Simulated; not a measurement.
## Single-point calculation of CsLiAcO3

CsLiAcO3 (R3m, 6 atoms in the cell), computed with DFT PBE, scalar-relativistic, plane waves, PAW, no spin polarisation.

The structure derives from a Materials Project entry. Figures and captions count atoms from 1; the log counts them from 0 in places.

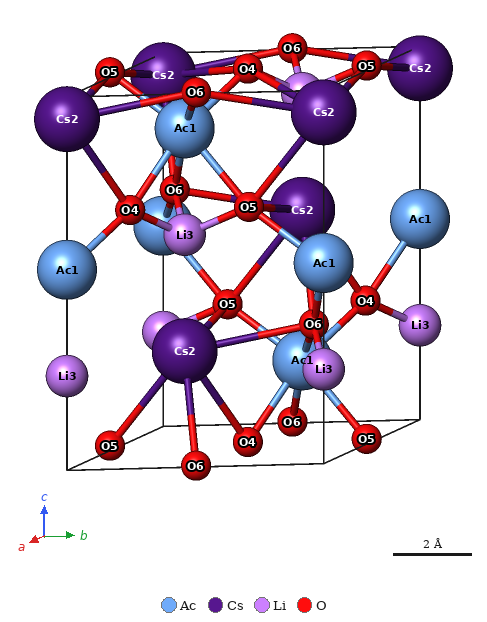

Figure 1. The input geometry (ball-and-stick view of the cell 3 times as large as that of the calculation, set on its symmetry axes, seen slightly off an axis; atoms are numbered from 1 in the order of the input).

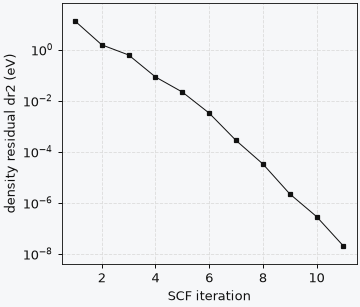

Figure 2. Convergence of the self-consistent field: density residual dr2 against the SCF iteration. The residual falls at every step.

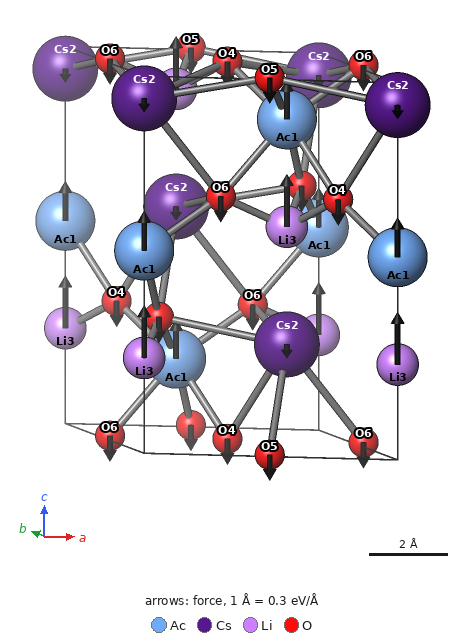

Figure 3. Forces on the atoms as black arrows (ball-and-stick view of the cell 3 times as large as that of the calculation, set on its symmetry axes, seen slightly off an axis; atoms are numbered from 1 in the order of the input). The largest act on Li3 (0.42 eV/Å); Ac1 (0.31 eV/Å); all 3 O atoms (0.21 eV/Å). The geometry is not a stationary point of this energy.

The input that produced these results follows, with the program's output.

Input
```yaml
crystal:
  lattice:
    - [3.3659973817, 1.9433594944, 3.2861253142]
    - [-3.3659973817, 1.9433594944, 3.2861253142]
    - [0.0, -3.8867189889, 3.2861253142]
  atoms:
    - { symbol: Ac, position: [0.53753267, 0.53753267, 0.53753267] }
    - { symbol: Cs, position: [0.940858, 0.940858, 0.940858] }
    - { symbol: Li, position: [0.25274867, 0.25274867, 0.25274867] }
    - { symbol: O, position: [0.49407, 0.031206, 0.49407] }
    - { symbol: O, position: [0.49407, 0.49407, 0.031206] }
    - { symbol: O, position: [0.031206, 0.49407, 0.49407] }
basis:
  ecutwfc: 600
  ecutrho_ratio: 5
kpoints:
  mp_grid: { grid: [4, 4, 4] }
hamiltonian:
  xc: pbe
scf:
  occupations: { method: gaussian, width: 0.05 }
output:
  forces: true
  stress: true
  eigenvalues: true
```

Launched with:
```bash
dft run input.yaml --threads 8 --pin off --max-ram 12288MiB --backend cpu --events-out ev --progress --plain --runs-dir out
```

Output
```
Engine: dft, aarch64-unknown-linux-gnu
Pseudopotentials: kind: paw
Pseudopotential: Ac, paw, valence charge 21, recommended cutoff 590 eV (normal), Ac.paw
Pseudopotential: Cs, paw, valence charge 9, recommended cutoff 420 eV (normal), Cs.paw
Pseudopotential: Li, paw, valence charge 3, recommended cutoff 420 eV (normal), Li.paw
Pseudopotential: O, paw, valence charge 6, recommended cutoff 420 eV (normal), O.paw
Functional definition: PBE
  parameter kappa = 0.804
  parameter beta = 0.06672455060314922
  exchange = pbe_x(kappa = kappa, mu = beta*pi^2/3)
  correlation = pbe_c(beta = beta)
Crystal: 6 atoms, lattice volume = 128.974 Å³
Basis set: ecut = 600 eV, 4333 PW (Γ), exchange–correlation on 96×96×96 points (8 copies of the dense FFT grid, shifted against one another)
Bands: 32, of which v1, the nominal top of the filled ones, is band 26 counted from 1 (25 counted from 0)
Symmetry: 6 space group operations
Space group: R3m (ITA 160), of the structure as read, at distance tolerance 5.1e-5 Å
k-points: 13 of 64 (time reversal used)
Non-local potential: Ac, projectors of the file, l = 0: 3, l = 1: 3, l = 2: 3, l = 3: 3
Non-local potential: Cs, projectors of the file, l = 0: 3, l = 1: 2, l = 2: 2, l = 3: 2
Non-local potential: Li, projectors of the file, l = 0: 3, l = 1: 2, l = 2: 1
Non-local potential: O, projectors of the file, l = 0: 2, l = 1: 2, l = 2: 1
PAW form: soft (Blöchl's): semilocal exchange-correlation on the pseudo side does not see the compensation charge
PAW one-centre angular grid: Ac, 590 points (default); XC on 64 Gauss nodes
PAW one-centre angular grid: Cs, 194 points (default); XC on 64 Gauss nodes
PAW one-centre angular grid: Li, 110 points (default); XC on 64 Gauss nodes
PAW one-centre angular grid: O, 110 points (default); XC on 64 Gauss nodes
Initial density: superposition of atomic densities (chi_scale 0.1, normalization cell, long waves kept (reshape's long-wave potential 0.00 eV rms))
Initial wavefunctions: pseudopotential atomic-orbital guess
Functional: x = pbe(κ = 0.804, μ = 0.2195149727645171), c = pbe(β = 0.06672455060314922)
SCF iter   1: F=—  HF=-23619.481252 eV  |F-HF|=—  |Δ(HF+E_count)|=         —  Δρ=9.48e-2  dr2=1.33e1  ethr=3.10e-3  ⟨swp⟩=15.1  Hψ=2905  notcnv=0
preconditioner: auto → Kerker (q_TF=auto, 2.337 Å⁻¹)  [metal: Δε(μ)=0.017 eV  Ē_g=10.918 eV  σ=0.050 eV  W_gap=0.19  n_scr=26 (ndim 8)  ℏωp=19.3 eV  f_vac=0.000  D(μ)=10.12/eV (n_scr^D=110)]
SCF iter   2: F=—  HF=-23616.829438 eV  |F-HF|=—  |Δ(HF+E_count)|=    2.65e0  Δρ=2.42e-2  dr2=1.54e0  ethr=3.10e-3  ⟨swp⟩=4.5  Hψ=1051  notcnv=0  defer=24
SCF iter   3: F=—  HF=-23616.551603 eV  |F-HF|=—  |Δ(HF+E_count)|=   2.78e-1  Δρ=1.59e-2  dr2=6.17e-1  ethr=3.02e-3  ⟨swp⟩=3.2  Hψ=601  notcnv=0  defer=24
SCF iter   4: F=—  HF=-23616.415828 eV  |F-HF|=—  |Δ(HF+E_count)|=   1.36e-1  Δρ=6.16e-3  dr2=8.50e-2  ethr=1.21e-3  ⟨swp⟩=4.8  Hψ=838  notcnv=0  defer=24
SCF iter   5: F=—  HF=-23616.416077 eV  |F-HF|=—  |Δ(HF+E_count)|=   2.48e-4  Δρ=2.91e-3  dr2=2.18e-2  ethr=1.67e-4  ⟨swp⟩=5.9  Hψ=779  notcnv=0  defer=23
SCF iter   6: F=—  HF=-23616.419190 eV  |F-HF|=—  |Δ(HF+E_count)|=   3.11e-3  Δρ=1.02e-3  dr2=3.26e-3  ethr=4.27e-5  ⟨swp⟩=3.3  Hψ=720  notcnv=0  defer=22
SCF iter   7: F=—  HF=-23616.419569 eV  |F-HF|=—  |Δ(HF+E_count)|=   3.80e-4  Δρ=3.62e-4  dr2=2.77e-4  ethr=6.40e-6  ⟨swp⟩=2.0  Hψ=663  notcnv=0  defer=22
SCF iter   8: F=—  HF=-23616.419698 eV  |F-HF|=—  |Δ(HF+E_count)|=   1.29e-4  Δρ=1.33e-4  dr2=3.32e-5  ethr=5.44e-7  ⟨swp⟩=2.0  Hψ=637  notcnv=0  defer=22
SCF iter   9: F=—  HF=-23616.419722 eV  |F-HF|=—  |Δ(HF+E_count)|=   2.41e-5  Δρ=3.22e-5  dr2=2.24e-6  ethr=6.51e-8  ⟨swp⟩=2.0  Hψ=564  notcnv=0  defer=22
SCF iter  10: F=—  HF=-23616.419725 eV  |F-HF|=—  |Δ(HF+E_count)|=   2.65e-6  Δρ=1.34e-5  dr2=2.88e-7  ethr=4.40e-9  ⟨swp⟩=2.2  Hψ=635  notcnv=0  defer=22
SCF iter  11: F=-23616.419725 eV  HF=-23616.419725 eV  |F-HF|=4.81e-9  |Δ(HF+E_count)|=   2.63e-7  Δρ=4.13e-6  dr2=2.03e-8  ethr=1.96e-10  ⟨swp⟩=17.2  Hψ=2849  notcnv=0
SCF 1 converged in 11 iterations: F = -23616.419725 eV  dr2 = 2.03e-8
  greatest PAW one-centre occupation: 1.000 electrons in one spin orbital (limit 2), on the Li atom at site 2 (counted from 0), in its partial waves of l = 0
SCF converged after 11 iterations
Free energy (F): -23616.419725 eV
Harris-Foulkes:  -23616.419725 eV  (|F-HF|=4.81e-9)
Internal energy: -23616.405893 eV  (E = F + TS)
E sigma→0 (E₀):  -23616.412809 eV
Entropy (-TS):   -0.013833 eV (-2.305 meV/atom)
Fermi energy:    5.781614 eV
--- Per-component energies (eV) ---
  E_band       = -833.051763
  E_kinetic    = 1080.385306
  E_local      = -5597.389191  (includes V_loc(G=0)·N_el)
  E_nonlocal   = 772.649620
  E_hartree    = 2066.032666
  E_xc         = -1024.945447
  E_vxc        = -645.731685  (∫ρ·V_xc dr)
  E_paw        = -17210.895869  (= ΣΔE_a)
  E_vpaw       = -575.030639  (= ΣTr[D̂ρ^β])
  E_aug_tail   = 0.001137  (compensation charges beyond the density's cutoff)
  E_ewald      = -3702.244115
  E_smearing   = -0.013833  (= −TS)
  E_closure    = 0.000000  (closes the sum)
  Σ components = -23616.419725   (vs F -23616.419725, Δ=0.00e0)
--- Forces (eV/Å), atoms counted from 1 ---
  atom   1  Ac    -0.00000000    -0.00000000     0.31435642
  atom   2  Cs    -0.00000000     0.00000000    -0.11149011
  atom   3  Li     0.00000000    -0.00000000     0.41572080
  atom   4  O      0.00083540    -0.00048232    -0.20622192
  atom   5  O      0.00000000     0.00096464    -0.20622192
  atom   6  O     -0.00083540    -0.00048232    -0.20622192
  max |Σ_I F_I| component: 7.87e-5 eV/Å
--- Stress (GPa, compression-positive) ---
       -4.890725       0.000000       0.000000
        0.000000      -4.890725      -0.000000
        0.000000      -0.000000      -4.633362
  P = ⅓ Tr σ = -4.8049 GPa (-48.049 kbar)
--- Band table (eV; the first three rows and the last of 13) ---
  k-point 0: bands = ["-65.6305", "-65.6305", "-65.6092", "-65.6010", "-65.6010", "-37.9419", "-26.4646", "-14.5716", "-9.4670", "-9.4670", "-9.4342", "-6.5523", "-6.4389", "-6.4389", "-1.4888", "-1.3240", "-1.3240", "4.8238", "4.8238", "4.9553", "5.4112", "5.4112", "5.4945", "5.6128", "5.7205", "5.7205", "9.0862", "10.5935", "10.5935", "11.3913", "11.3913", "11.4612"]
  k-point 1: bands = ["-65.6305", "-65.6305", "-65.6092", "-65.6010", "-65.6010", "-37.9419", "-26.4625", "-14.5681", "-9.8066", "-9.4659", "-9.4240", "-6.5314", "-6.4290", "-5.8324", "-1.5117", "-1.3299", "-1.3284", "4.5515", "4.8010", "4.8210", "4.8997", "5.2330", "5.3856", "5.4561", "5.6421", "5.8216", "9.7553", "10.6893", "10.8870", "11.5681", "11.8707", "12.0511"]
  k-point 2: bands = ["-65.6305", "-65.6305", "-65.6092", "-65.6010", "-65.6010", "-37.9419", "-26.4604", "-14.5647", "-10.0573", "-9.4648", "-9.4343", "-6.5220", "-6.4191", "-5.2419", "-1.5379", "-1.3350", "-1.3330", "3.8722", "4.7218", "4.8486", "4.8561", "4.9869", "5.1002", "5.3665", "5.6969", "5.8650", "10.2752", "11.2227", "11.4030", "11.9553", "12.2039", "12.5325"]
  k-point 12: bands = ["-65.6305", "-65.6305", "-65.6092", "-65.6010", "-65.6010", "-37.9419", "-26.4520", "-14.5477", "-10.1804", "-9.9637", "-9.9637", "-5.3202", "-5.3202", "-5.0906", "-1.6508", "-1.4951", "-1.4951", "3.6953", "3.9761", "3.9761", "4.4678", "4.5715", "4.5715", "5.6175", "5.6175", "5.8982", "11.0357", "11.8673", "11.8673", "12.2525", "13.0358", "13.0358"]
```

Results in brief

```tsv
quantity	value
outcome	converged
space group (tolerance 0.01 Å)	R3m (160)
electrons treated	51
free energy	−23616.4197 eV
Fermi energy	5.782 eV
gap on the k-point mesh	none (metallic)
pressure	−4.80 GPa
largest force (length of the vector)	0.416 eV/Å
hardware	8 threads of Arm Neoverse V1, 24 GiB of memory available, shared host
wall time	2.2 s (CPU time 16 s)
peak memory	0.85 GiB
```

Remarks

Spin–orbit coupling is left out, which matters for Ac. The cell holds an odd number of electrons but the run has no spin polarisation, so it comes out as a metal.
